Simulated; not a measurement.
# Bands by layer and vacuum level of bilayer InSe, part 5 of 5

How far below the vacuum do the levels of bilayer InSe lie, and where along the normal do they sit?

What experiments report for this system:
- Band energy, 2L, splitting at Gamma between v and v1 (±3/2): 0.87 eV (micro-ARPES; exfoliated bilayer under graphene; 100 K; Graphene-covered film; difference of two fitted band energies). “Indirect to direct gap crossover in two-dimensional InSe revealed by ARPES”, 2019, arxiv:1901.06943.

DFT, PBE, plane-wave PAW, default files, scalar-relativistic (the session's first sound run).

So far, gap on the k-mesh (eV): step 3 (relaxation, PBE) 1.11; step 4 (layer-resolved bands, DOS and potential, PBE) 1.11; step 5 (with spin–orbit coupling, PBE spin-orbit) 1.09; step 6 (before relaxation, PBE) 0.0845.

## 7. Maps in the surface zone

Analysers record intensity over the zone at fixed energy, so the same weights are taken on a square grid of wave vectors.

The input, input.yaml:

```yaml
crystal:
  lattice:
    - [4.0308046819, 0.0, 0.0]
    - [-2.015402341, 3.4907792522, 0.0]
    - [0.0, 0.0, 28.47628]
  atoms:
    - { symbol: Se, position: [0.3333333333, 0.6666666667, 0.7415761159] }
    - { symbol: In, position: [0.6666666667, 0.3333333333, 0.6963131593] }
    - { symbol: In, position: [0.6666666667, 0.3333333333, 0.5981544151] }
    - { symbol: Se, position: [0.3333333333, 0.6666666667, 0.5530055455] }
    - { symbol: Se, position: [0.6666666667, 0.3333333333, 0.4469944545] }
    - { symbol: In, position: [0.3333333333, 0.6666666667, 0.4018455849] }
    - { symbol: In, position: [0.3333333333, 0.6666666667, 0.3036868407] }
    - { symbol: Se, position: [0.6666666667, 0.3333333333, 0.2584238841] }
kpoints:
  mp_grid: { grid: [6, 6, 1] }
scf:
  occupations: { method: fermi_dirac, width: 0.02 }
  n_extra_bands: 14
hamiltonian:
  xc: pbe
  pseudopotentials: { kind: paw }
output:
  forces: true
  write_potential: true
  volumetric_format: []
  eigenstates:
    kpoints:
      - [0.2872685, -0.2608778, 0.0]
      - [0.3763599, -0.3054235, 0.0]
      - [0.4654514, -0.3499693, 0.0]
      - [-0.4454572, -0.394515, 0.0]
      - [-0.3563657, -0.4390607, 0.0]
      - [-0.2672743, -0.4836064, 0.0]
      # [... 73 more points ...]
      - [-0.0890914, 0.0445457, 0.0]
      - [0.0, 0.0, 0.0]
    e_range: [-3.0, 1.5]
    unfold:
      supercell_matrix: [[1, 0, 0], [0, 1, 0], [0, 0, 1]]
      layers:
        axis: 3
        edges: [0.117956, 0.352767, 0.405657, 0.594343, 0.647233, 0.882044]
```

Command:

```sh
dft run input.yaml --threads 4 --pin off --max-ram 14336MiB --backend cpu --events-out ev --progress --plain --runs-dir out
```

Numbers of over 12 decimals in the logs are rounded to 6 here.

Output:

```text
[...]
Crystal: 8 atoms, lattice volume = 400.680 Å³
Basis set: ecut = 420 eV, 7871 PW (Γ), exchange–correlation on 54×54×384 points (8 copies of the dense FFT grid, shifted against one another)
Bands: 72, of which v1, the nominal top of the filled ones, is band 58 counted from 1 (57 counted from 0)
Symmetry: 12 space group operations
[...]
k-points: 7 of 36
[...]
SCF iter   1: F=—  HF=-44271.812627 eV  |F-HF|=—  |Δ(HF+E_count)|=         —  Δρ=1.62e-3  dr2=7.71e-2  ethr=1.77e-3  ⟨swp⟩=6.7  Hψ=2104  notcnv=0  defer=6
[...]
SCF iter   8: F=-44271.804721 eV  HF=-44271.804721 eV  |F-HF|=7.65e-9  |Δ(HF+E_count)|=   2.03e-7  Δρ=1.30e-6  dr2=7.62e-9  ethr=8.62e-11  ⟨swp⟩=17.4  Hψ=3807  notcnv=0
SCF 1 converged in 8 iterations: F = -44271.804721 eV  dr2 = 7.62e-9
[...]
SCF converged after 8 iterations
Free energy (F): -44271.804721 eV
[...]
Internal energy: -44271.804721 eV  (E = F + TS)
E sigma→0 (E₀):  -44271.804721 eV
Fermi energy:    2.177101 eV
[...]
--- Forces (eV/Å), atoms counted from 1 ---
  atom   1  Se     0.00000000    -0.00000000     0.09900908
  atom   2  In    -0.00000000     0.00000000     0.04261416
  atom   3  In    -0.00000000     0.00000000     0.01891088
  atom   4  Se     0.00000000    -0.00000000     0.00342406
  atom   5  Se    -0.00000000     0.00000000    -0.00342406
  atom   6  In    -0.00000000    -0.00000000    -0.01891088
  atom   7  In     0.00000000    -0.00000000    -0.04261416
  atom   8  Se    -0.00000000     0.00000000    -0.09900908
  max |Σ_I F_I| component: 2.31e-17 eV/Å
--- Band table (eV; the first three rows and the last of 7) ---
  k-point 0: bands = [... 54 lower, 0.8918, 0.9507, 0.9507, 1.5895, 2.7149, 3.4089, 4.1596, 4.1852, ... 10 higher]
  k-point 1: bands = [... 54 lower, 0.6095, 0.6972, 1.1712, 1.6017, 3.7486, 4.0013, 4.7365, 4.9000, ... 10 higher]
  k-point 2: bands = [... 54 lower, 0.1340, 0.2484, 0.9090, 1.0162, 3.6547, 3.8000, 3.9933, 4.0709, ... 10 higher]
  k-point 6: bands = [... 54 lower, -0.0752, -0.0752, 0.3802, 0.3802, 3.7203, 4.0188, 4.4103, 4.4103, ... 10 higher]
```

Wall time 34 s (4 threads of Arm Neoverse V2, shared host); peak memory 1.6 GiB.

This step gave:

```yaml
free_energy: -44271.8047 eV
fermi_energy: 2.177 eV
gap_on_the_k_mesh: 1.113 eV
ionisation_potential_upper_face: 5.697 eV
upper_vacuum_level_less_the_lowest_empty_level_kohn_sham_affinity: 4.584 eV
ionisation_potential_lower_face: 5.697 eV
```

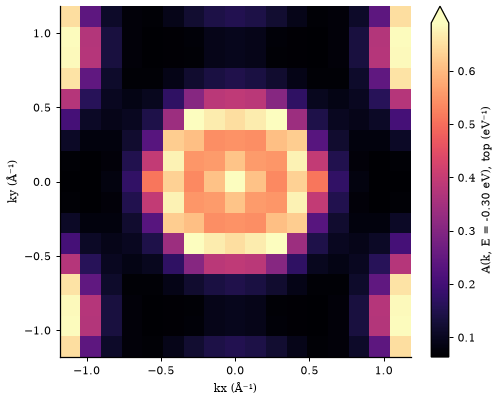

A(k, E = -0.30 eV), top over kx and ky. Zero: valence-band maximum; centre [0, 0, 0]; axes [1, 0, 0], [0, 1, 0].

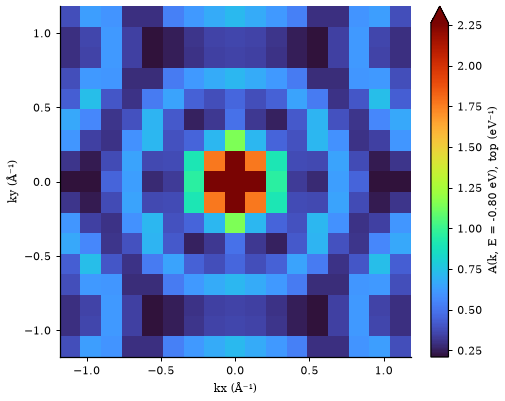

A(k, E = -0.80 eV), top over kx and ky. Zero: valence-band maximum; centre [0, 0, 0]; axes [1, 0, 0], [0, 1, 0].

Levels are drawn here with a half width of 0.2 eV, so heights of A(k,E) don't compare between steps with other widths.

In the map at -0.30 eV the intensity peaks 0.00 Å⁻¹ from the map's centre (the map runs past the first zone), and 32 % of the points pass 30 % of that peak; the grid step of 0.14 Å⁻¹ is coarse against sharp contours.

## 8. Spin texture

This step: DFT, PBE, plane-wave PAW, default files, with spin-orbit coupling.

Spinor states on a small grid round the zone centre. With an inversion centre and no moments every level is a pair of opposite spins, so no net spin is expected.

The input, input.yaml:

```yaml
crystal:
  lattice:
    - [4.0308046819, 0.0, 0.0]
    - [-2.015402341, 3.4907792522, 0.0]
    - [0.0, 0.0, 28.47628]
  atoms:
    - { symbol: Se, position: [0.3333333333, 0.6666666667, 0.7415761159] }
    - { symbol: In, position: [0.6666666667, 0.3333333333, 0.6963131593] }
    - { symbol: In, position: [0.6666666667, 0.3333333333, 0.5981544151] }
    - { symbol: Se, position: [0.3333333333, 0.6666666667, 0.5530055455] }
    - { symbol: Se, position: [0.6666666667, 0.3333333333, 0.4469944545] }
    - { symbol: In, position: [0.3333333333, 0.6666666667, 0.4018455849] }
    - { symbol: In, position: [0.3333333333, 0.6666666667, 0.3036868407] }
    - { symbol: Se, position: [0.6666666667, 0.3333333333, 0.2584238841] }
kpoints:
  mp_grid: { grid: [6, 6, 1] }
  band_path:
    path:
      - [-0.256609, -0.0939254, 0.0]
      - [-0.1924567, -0.1260015, 0.0]
      - [-0.1283045, -0.1580777, 0.0]
      - [-0.0641522, -0.1901538, 0.0]
      - [0.0, -0.2222299, 0.0]
      - [0.0641522, -0.254306, 0.0]
      # [... 73 more points ...]
      - [0.1924567, 0.1260015, 0.0]
      - [0.256609, 0.0939254, 0.0]
    npoints: 1
scf:
  occupations: { method: fermi_dirac, width: 0.02 }
  n_extra_bands: 28
hamiltonian:
  xc: pbe
  pseudopotentials: { kind: paw_fr }
output:
  forces: true
  write_potential: true
  volumetric_format: []
  fatbands: true
magnetization:
  noncollinear: true
  spin_orbit: true
```

Output:

```text
[...]
Crystal: 8 atoms, lattice volume = 400.680 Å³
Basis set: ecut = 420 eV, 7871 PW (Γ), exchange–correlation on 54×54×384 points (8 copies of the dense FFT grid, shifted against one another)
Bands: 144, of which v1, the nominal top of the filled ones, is band 116 counted from 1 (115 counted from 0)
Symmetry: 12 space group operations + 12 with time reversal
[...]
k-points: 7 of 36
Projection manifold: j_resolved (fully-relativistic pseudo-atomic orbitals)
[...]
SCF iter   1: F=—  HF=-44281.073685 eV  |F-HF|=—  |Δ(HF+E_count)|=         —  Δρ=2.28e-2  dr2=3.97e0  dr2_m=0.00e0 (ungated)  ethr=3.10e-3  |M|=0.00e0 ∫|m|=0.00e0 μB  |m|>n=0.0e0 m-floor=0.0e0 τ_xc=0.0e0  β_m=0.30  ⟨swp⟩=7.4  Hψ=2484  notcnv=0  defer=56
[...]
SCF iter  10: F=-44280.152378 eV  HF=-44280.152378 eV  |F-HF|=2.09e-8  |Δ(HF+E_count)|=   1.47e-7  Δρ=2.42e-6  dr2=2.30e-8  dr2_m=0.00e0 (ungated)  ethr=8.62e-11  |M|=0.00e0 ∫|m|=0.00e0 μB  |m|>n=0.0e0 m-floor=0.0e0 τ_xc=0.0e0  ⟨swp⟩=20.7  Hψ=4373  notcnv=0
SCF 1 converged in 10 iterations: F = -44280.152378 eV  dr2 = 2.30e-8
[...]
SCF converged after 10 iterations
Magnetization: |M| = 0.0000 μB,  M = (+0.0000, +0.0000, +0.0000) μB
Absolute magnetization: 0.0000 μB (∫|m|)
  site 0: m = (+0.0000, +0.0000, +0.0000) μB, |m| = 0.0000 μB  (R = 1.10 Å)
  site 1: m = (+0.0000, +0.0000, +0.0000) μB, |m| = 0.0000 μB  (R = 1.10 Å)
  site 2: m = (+0.0000, +0.0000, +0.0000) μB, |m| = 0.0000 μB  (R = 1.10 Å)
  site 3: m = (+0.0000, +0.0000, +0.0000) μB, |m| = 0.0000 μB  (R = 1.10 Å)
  site 4: m = (+0.0000, +0.0000, +0.0000) μB, |m| = 0.0000 μB  (R = 1.10 Å)
  site 5: m = (+0.0000, +0.0000, +0.0000) μB, |m| = 0.0000 μB  (R = 1.10 Å)
  site 6: m = (+0.0000, +0.0000, +0.0000) μB, |m| = 0.0000 μB  (R = 1.10 Å)
  site 7: m = (+0.0000, +0.0000, +0.0000) μB, |m| = 0.0000 μB  (R = 1.10 Å)
Free energy (F): -44280.152378 eV
[...]
Internal energy: -44280.152378 eV  (E = F + TS)
E sigma→0 (E₀):  -44280.152378 eV
Fermi energy:    2.189793 eV
[...]
--- Forces (eV/Å), atoms counted from 1 ---
  atom   1  Se     0.00000000    -0.00000000     0.09549335
  atom   2  In    -0.00000000     0.00000000     0.03706639
  atom   3  In    -0.00000000     0.00000000     0.02432985
  atom   4  Se     0.00000000    -0.00000000     0.00701768
  atom   5  Se    -0.00000000     0.00000000    -0.00701768
  atom   6  In     0.00000000    -0.00000000    -0.02432985
  atom   7  In     0.00000000    -0.00000000    -0.03706639
  atom   8  Se    -0.00000000     0.00000000    -0.09549335
  max |Σ_I F_I| component: 1.39e-17 eV/Å
--- Band table (eV; the first three rows and the last of 7) ---
  k-point 0: bands = [... 112 lower, 1.0931, 1.0931, 1.6297, 1.6297, 2.7204, 2.7204, 3.4125, 3.4125, ... 24 higher]
  k-point 1: bands = [... 112 lower, 1.1958, 1.1958, 1.6182, 1.6182, 3.7539, 3.7539, 4.0038, 4.0038, ... 24 higher]
  k-point 2: bands = [... 112 lower, 0.9257, 0.9257, 1.0276, 1.0276, 3.6514, 3.6514, 3.8010, 3.8010, ... 24 higher]
  k-point 6: bands = [... 112 lower, 0.3319, 0.3319, 0.4236, 0.4236, 3.7223, 3.7223, 4.0219, 4.0219, ... 24 higher]
```

The job ended after 12 min (4 threads; peak memory 5.7 GiB; 48 min of CPU time).

Numbers from this step:

```
free energy                                                         : -44280.1524 eV
Fermi energy                                                        : 2.190 eV
gap on the k-mesh                                                   : 1.091 eV
ionisation potential, upper face                                    : 5.666 eV
upper vacuum level less the lowest empty level (Kohn–Sham affinity) : 4.575 eV
ionisation potential, lower face                                    : 5.666 eV
```

The spin that the program lists for each member of a degenerate pair is arbitrary, and the pair's sum vanishes, so no texture is drawn.

## 9. Summary of results

```yaml
ionisation_potential: 5.65 eV
electron_affinity_kohn_sham: 4.58 eV
```

The valence top of bilayer InSe lies 5.65 eV below the vacuum and the lowest empty level 4.58 eV without spin–orbit coupling (5.62 and 4.57 eV with it). The gap on the path is indirect, from a point between K and Γ to Γ; with spin–orbit coupling it is indirect, from a point between Γ and M to Γ, 1.05 eV. At 21.2 eV the valence spectrum has its highest listed peaks within 10.2 eV at 1.0 eV (Se 4p), 1.7 eV (Se 4p), 2.2 eV (Se 4p) and 2.9 eV (Se 4p). At 1486.7 eV the valence spectrum has its highest listed peaks within 13 eV at 1.7 eV (Se 4p) and 2.2 eV (Se 4p), and the deeper In 4d line at 14.0 eV is higher still (without the spin–orbit splitting that a measurement shows). The shell named is the one with most of the intensity, cross sections included, not always the one with most states there. In the main run, from 1486.7 eV towards hard X-rays the Se 4s share grows by 13 points, as its cross section falls more slowly with photon energy than those of the shells it gains on. With spin-orbit coupling on, the ionisation potential moves from 5.65 to 5.62 eV. With the starting cell and positions, the ionisation potential moves from 5.65 to 4.88 eV. No difference from the measured values is worked out, since they weren't matched one to one with these outputs. Where the k-mesh misses a band edge that the path finds, ionisation potential and affinity are moved to the path's edges (steps: bands and soc). Semilocal functionals put filled localised shells such as In 4d too near the top of the filled states. The affinity uses the Kohn–Sham gap, which is too small, so the true affinity is lower and the true ionisation potential usually higher.

[Logs are printed without paths, hosts, clocks, repeated set-up lines and the standing remarks that a program may print on its own settings, such as how far it seeks lower states.]

[Hosts, paths, dates, database ids (printed as entryN), source tags and the programs' standing remarks are cut or masked in the printed files.]

[Maps of the electrostatic potential energy from the program leave out the sawtooth potential of an applied field or a dipole correction, so their vacuum need not be flat; work functions include it.]
